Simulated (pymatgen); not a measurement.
# X-ray and neutron powder patterns of CaF₂

Fluorite (CaF₂) in the cubic space group Fm3̄m, a = 5.462 Å. The two patterns below are simulations from the same structure, for Ag Kα radiation (0.5609 Å) and neutrons of 1.494 Å (without magnetic scattering). The axis Q = 4π sin θ/λ doesn’t depend on the wavelength, so lines of the same planes stand at the same place.

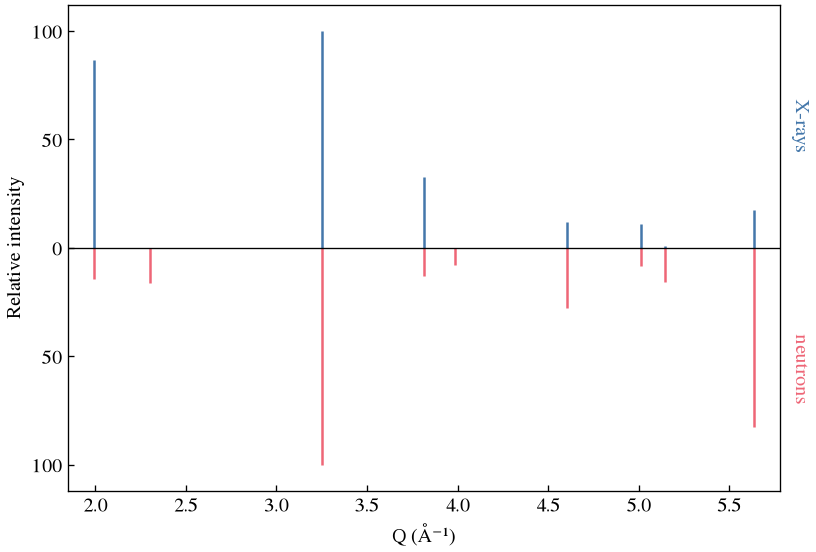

(220), at d = 1.931 Å, is the strongest line with both in the range shown. (422) goes from 17 % with X-rays to 83 % with neutrons. (111) goes from 87 % with X-rays to 15 % with neutrons. X-rays scatter from electrons, so Ca with 20 of them outweighs F with 9, and the atoms' scattering falls off towards high Q. Neutrons scatter from nuclei, without such a fall-off, and with scattering lengths that have nothing to do with the number of electrons: 4.7 fm for Ca and 5.7 fm for F. The X-ray pattern was computed with B factors of 1.3 to 1.9 Å², the neutron pattern with the atoms at rest. Both patterns are scaled to their strongest line in the range shown; lines under about 2 % are missing.

Run times and hardware (pymatgen, CaF2), all on 1 thread of Arm Neoverse V2, shared host:

| run | wall time |
| --- | --- |
| X-ray powder pattern | 1.4 s |
| neutron powder pattern | 1.6 s |
